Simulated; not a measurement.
System: SiNi$_{3}$Mo$_{2}$, space group P6_3/mmc (No. 194), 12 atoms in the cell.

```cif
data_structure
_symmetry_space_group_name_H-M 'P 1'
_symmetry_Int_Tables_number 1
_cell_length_a 4.7514
_cell_length_b 4.7514
_cell_length_c 7.5385
_cell_angle_alpha 90.000
_cell_angle_beta 90.000
_cell_angle_gamma 120.000
_cell_volume 147.39
loop_
_atom_site_label
_atom_site_type_symbol
_atom_site_fract_x
_atom_site_fract_y
_atom_site_fract_z
_atom_site_occupancy
Si1 Si 0.00000 0.00000 0.00000 1
Si2 Si 0.00000 0.00000 0.50000 1
Ni1 Ni 0.16946 0.33891 0.75000 1
Ni2 Ni 0.66109 0.83054 0.75000 1
Ni3 Ni 0.16946 0.83054 0.75000 1
Ni4 Ni 0.83054 0.66109 0.25000 1
Ni5 Ni 0.33891 0.16946 0.25000 1
Ni6 Ni 0.83054 0.16946 0.25000 1
Mo1 Mo 0.66667 0.33333 0.93523 1
Mo2 Mo 0.33333 0.66667 0.06477 1
Mo3 Mo 0.33333 0.66667 0.43523 1
Mo4 Mo 0.66667 0.33333 0.56477 1
```

Method: DFT PBE, scalar-relativistic, plane waves, PAW, no spin polarisation, 12×12×6 k mesh, Gaussian smearing of 0.1 eV.

Predict the main features of the band structure and density of states. The path is Γ–M–K–Γ–A–L–H–A|L–M|H–K.

A metal: 4 bands cross the Fermi level along this path. At Γ the nearest levels lie 0.14 eV below and 0.11 eV above the Fermi level. The density of states at the Fermi level isn't well fixed here: it changes fast, and within 0.3 eV it runs from 5.9 to 17 per eV and cell. By projected weight, the states within 0.3 eV of the Fermi level are Ni 3d (55 %) and Mo 4d (40 %).

The run has no spin polarisation, so a magnetic state may lie lower.

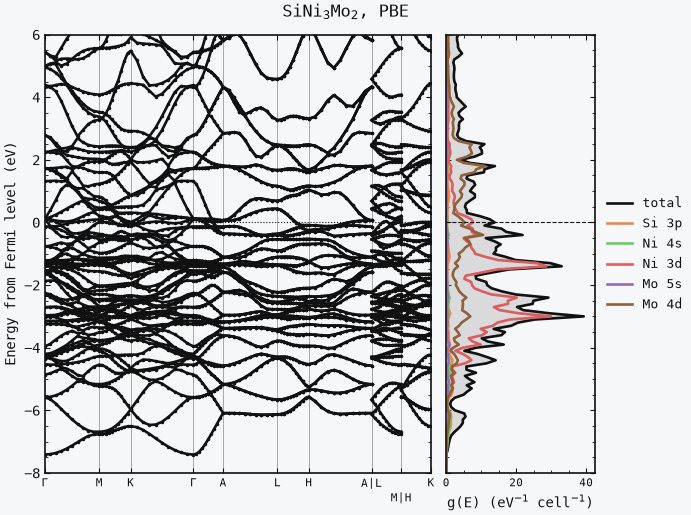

Band structure and density of states. Energies are counted from the Fermi level. The partial curves are projected on Löwdin-orthogonalised atomic shells.

The PBE single point behind this (12 atoms in its input) took 81 s of wall time on 4 threads of Arm Neoverse V2, with a peak memory of 1.8 GiB. Launch command: `dft run input.yaml --threads 4 --pin off --max-ram 8192MiB --backend cpu --events-out ev --progress --plain --runs-dir out`. The host was shared, so the time is rough. The program was a development build.
